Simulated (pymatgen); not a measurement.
# TiZn₂O₄: X-ray and neutron lines compared

TiZn₂O₄ in the tetragonal space group P4₁22, with a = 6.076 Å and c = 8.516 Å (computed by DFT). Both patterns were computed from this one structure by kinematic theory, for Co Kα radiation (1.7903 Å) and neutrons of 1.5402 Å (nuclear scattering alone). The axis d doesn’t depend on the wavelength, so lines of the same planes stand at the same place.

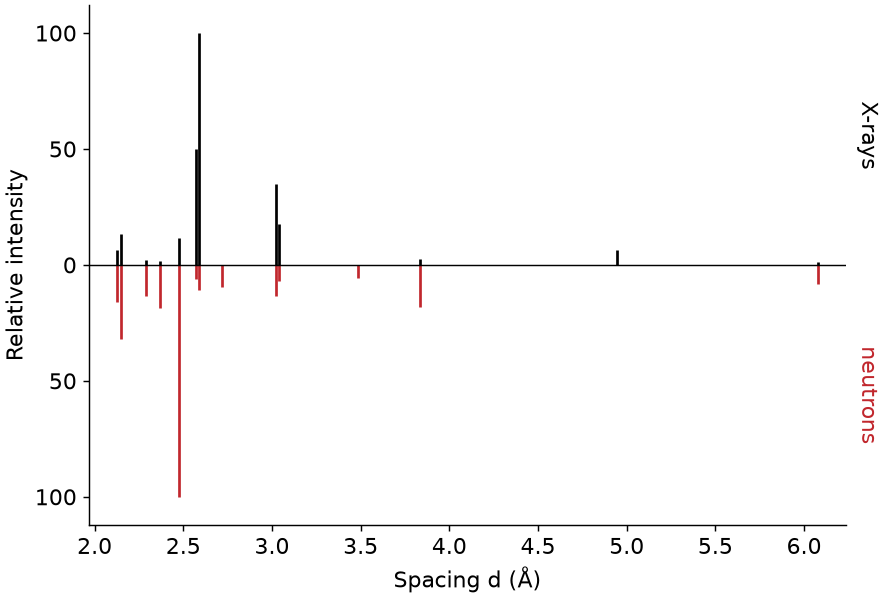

In the range that both cover, (211) (d = 2.589 Å) is the strongest line with X-rays and (202) (d = 2.473 Å) with neutrons. (202) goes from 12 % with X-rays to 100 % with neutrons. (211) goes from 100 % with X-rays to 11 % with neutrons. X-rays scatter from electrons, so Zn with 30 of them outweighs O with 8, and the atoms' scattering falls off towards small d. Neutrons scatter from nuclei, without such a fall-off, and with scattering lengths that have nothing to do with the number of electrons: 5.7 fm for Zn, −3.4 fm for Ti and 5.8 fm for O. The negative sign of Ti means a phase opposite to that of the other nuclei. The X-ray pattern was computed with B factors of 0.4 to 0.6 Å², the neutron pattern with B factors of 1.3 to 1.4 Å². Both patterns are scaled to their strongest line in the range shown; lines under about 2 % are missing.

What the underlying runs cost (pymatgen, TiZn2O4), all on 1 thread of Arm Neoverse V1, shared host:

| run | wall time |
| --- | --- |
| X-ray powder pattern | 1.4 s |
| neutron powder pattern | 1.6 s |
